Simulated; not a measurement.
# Relaxation around In on the Th site in ThTi₂O₆

In on the Th site in ThTi₂O₆, a crystal with space group C2/m: neutral, in a supercell of 72 atoms whose total spin moment was set to 1 μB. The atoms were relaxed with PBEsol.

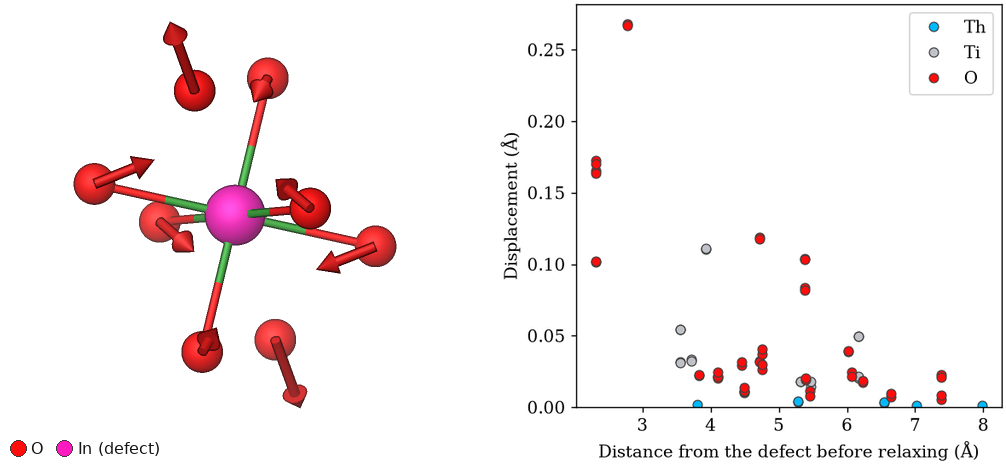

Left: the surroundings of the defect before relaxing, with arrows 6 times as long as the displacements. Right: how far each other atom moves.

The nearest neighbours of the In atom are six O. Their distance from it shrinks from 2.32 to 2.20 Å on average. The largest displacement of another atom is 0.27 Å; beyond 3.8 Å, half the shortest distance between a defect and its periodic image, no atom moves by more than 0.12 Å.

The run (relaxation of atoms, PBEsol, spin-polarised, Th7Ti16InO48, 72 atoms, k-mesh 1×1×1, cutoff 420 eV) took 8.4 min on 4 threads of Arm Neoverse V2, shared host.
